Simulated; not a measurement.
## Cu2O [001], cuprite: uniaxial strain and lateral response

The c axis is held at a set length while the cell relaxes sideways. How do the lateral strain and the stress follow? The strained cell has c along the load; unstrained it is a = 4.2222 Å, b = 4.2222 Å, c = 4.2222 Å, α = 90.00°, β = 90.00°, γ = 90.00°, with 6 atoms.

Calculated with an electronic-structure code, PBEsol, PAW files of the set soft_1, cutoff 600 eV, Fermi–Dirac smearing 0.02 eV, k-mesh 7×7×7, no spin polarisation, no spin-orbit coupling.

Relaxed positions at 0 %:

```csv
atom,x,y,z
Cu,0.2500,0.2500,0.2500
Cu,0.2500,0.7500,0.7500
Cu,0.7500,0.7500,0.2500
Cu,0.7500,0.2500,0.7500
O,0.0000,0.0000,0.0000
O,0.5000,0.5000,0.5000
```

| ε_c (%) | a (Å) | c (Å) | ε_a (%) | σ (GPa, tension positive) |
| --- | --- | --- | --- | --- |
| −3 | 4.2815 | 4.0955 | 1.404 | −0.74 |
| −2 | 4.2616 | 4.1377 | 0.932 | −0.51 |
| −1 | 4.2419 | 4.1800 | 0.468 | −0.26 |
| 0 | 4.2222 | 4.2222 | 0.000 | 0.00 |
| 1 | 4.2025 | 4.2644 | −0.467 | 0.26 |
| 3 | 4.1631 | 4.3489 | −1.400 | 0.79 |

**Question.** Fit both responses and give the free strain and the stress at +2 %, a row left out above.

Least squares with y = y0 + y1 ε + y2 ε² (ε in %) gives ε_a = 0.000 + (−0.4671) ε + (0.0002) ε² and σ = 0.00 + (0.256) ε + (0.003) ε² GPa. The linear terms put the ratio of free to applied strain at −0.467 and the Young modulus at 26 GPa.

At +2 % the free strain comes out as −0.934 %. The run itself gives −0.937 %, so the estimate misses by 0.003 %; the fitted rows themselves lie up to 0.003 % off the law.

The stress comes out as 0.52 GPa. The run itself gives 0.51 GPa, so the estimate misses by 0.01 GPa, a rounding's worth.

Along a cube axis ν = C12/(C11 + C12) and Y = (C11 − C12)(C11 + 2C12)/(C11 + C12), so C11 = Y(1 − ν)/[(1 + ν)(1 − 2ν)] = 141 GPa and C12 = 124 GPa.

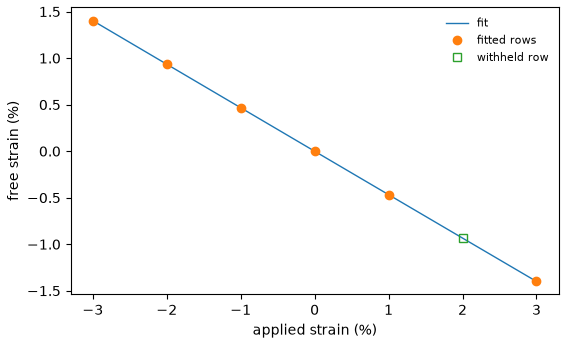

The fitted law, the rows behind it and the withheld row.

Measured cost of this study's runs, whether or not they are used above (PBEsol, Cu2O, 6 atoms, k-mesh 7×7×7, cutoff 600 eV), all on 4 threads of Arm Neoverse N1, shared host:

| run | runs | wall time |
| --- | --- | --- |
| cell relaxation | 1 | 21 s |
| cell relaxation and bands | 7 | 29 to 56 s each |

[Logs are printed without paths, hosts, clocks, repeated set-up lines and the standing remarks that a program may print on its own settings, such as how far it seeks lower states.]
